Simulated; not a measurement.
# CsCl: from ε₂ to the dielectric constant ε∞

CsCl, cubic, space group Pm3̄m (No. 221); a = 4.123 Å. The run used PBE, for independent particles, on a mesh of 8 × 8 × 8 k-points with the bands interpolated in between, with Gaussian lines of 0.17 eV full width.

All transitions between bands add to the electrons' share of the dielectric constant, ε∞, each weighted by the inverse of its energy.

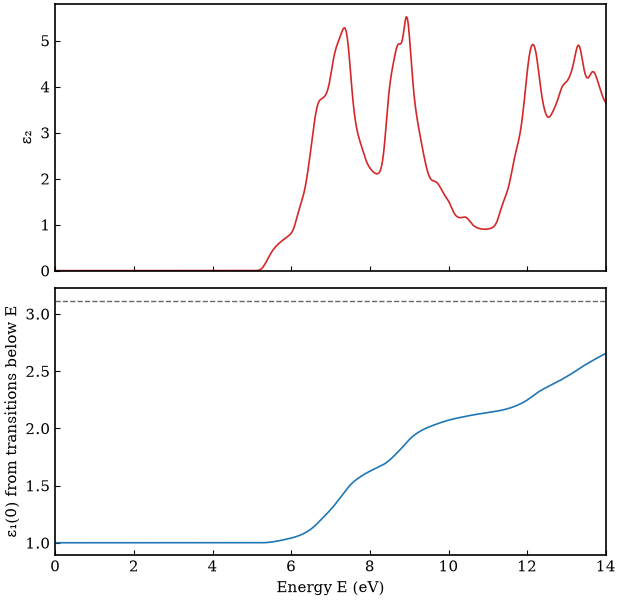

The lower curve adds up the transitions by ε₁(0) = 1 + (2/π) ∫ ε₂(E)/E dE, from zero to the energy on the axis. The dashed line marks where the run's own curve of ε₁ starts, 3.12. Half of what exceeds 1 is reached at 9.9 eV; transitions above 12 eV add 0.87. The integral ends at 2.65; the missing 0.46 belongs to transitions beyond the plot. Weighted with E instead of 1/E, the same integral counts electrons: up to 14 eV it comes to 8.0 electrons for each CsCl.

Without local fields ε∞ as a rule comes out larger than with them. No excitons are included, and in a crystal with so wide a gap they dominate the measured onset. PBE as a rule gives too small a gap, and with it too large a dielectric constant.

Values given without a source come from calculations.

The run (SCF, optical response and bands, PBE, CsCl, 2 atoms, k-mesh 6×6×6, cutoff 420 eV, dense mesh 8×8×8) took 5.4 s on 4 threads of Arm Neoverse V2, shared host.
